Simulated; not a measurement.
# KCl: infrared lines

Sylvite (KCl, space group Fm3̄m, No. 225), with a = 6.077 Å. The modes were computed with LDA from displaced atoms in supercells that cover a 6 × 6 × 6 mesh of wavevectors, at the computed lattice constants. Each line is drawn with a width of 6 cm⁻¹, chosen for the plot; the lines are those of transverse modes, and the longitudinal ones of polar modes lie higher.

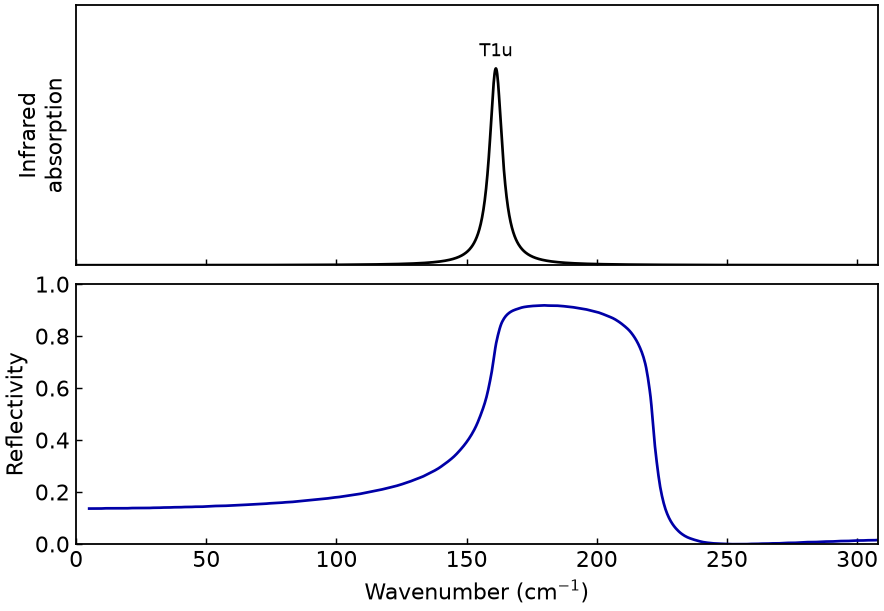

With two atoms in the primitive cell there are 3 optical modes. The two transverse ones lie at 161.2 cm⁻¹; the longitudinal one is lifted by its electric field. More than 80 % of the light is reflected from about 160 to 215 cm⁻¹: the reststrahlen band. The reflectivity treats each mode as an oscillator whose damping is assumed to be 2 % of its frequency.

Run time: 21 min on 8 threads of Arm Neoverse V1, shared host (finite-displacement phonons and thermal conductivity, LDA, KCl, 2 atoms in the unit cell, k-mesh 6×6×6, cutoff 420 eV, q-mesh 6×6×6, third-order supercell 3×3×3, dense mesh 17×17×17).
